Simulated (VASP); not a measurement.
# Where the states of PbTe lie

PbTe (space group Fm3̄m, No. 225), a = 6.462 Å. An r²SCAN calculation with spin–orbit coupling by VASP (6 × 6 × 6 k-points). Zero is the top of the valence band.

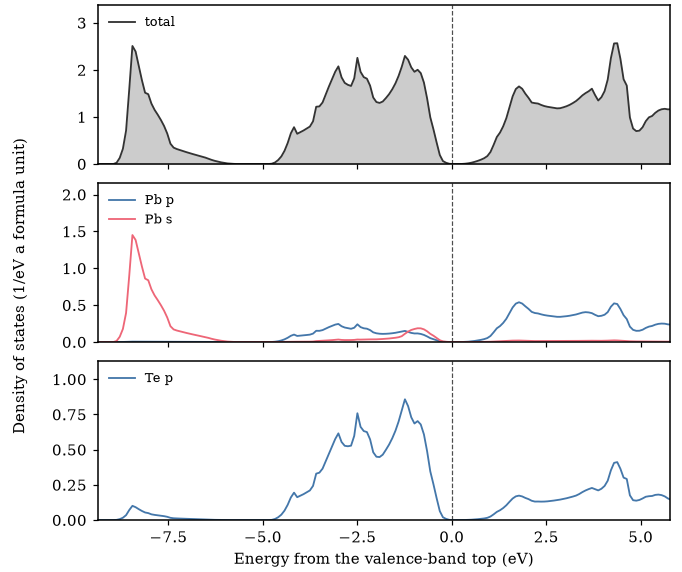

On the mesh of the run the filled and the empty states are 0.22 eV apart. The filled states reach without a break from zero down to about −4.7 eV and hold 6 electrons a formula unit; taken together they are mainly Te p (about 35 %). The next group, from −8.9 to −5.9 eV, holds 2 electrons: mostly Pb s (about 55 %). The run's other 12 electrons a formula unit lie deeper. Gaps from r²SCAN tend to fall short of measured ones. Just above the gap the states are so sparse that the curve seems empty up to about 0.5 eV. Shares are parts of the total, and like the curves by orbital they count only what lies inside spheres round the atoms.

Measured cost: 7.8 min on 2 MPI ranks of AMD EPYC 7R43 (Zen 3), shared host (VASP, SCF and DOS, r2SCAN, spin-orbit, TePb, 2 atoms, k-mesh 6×6×6, cutoff 400 eV).
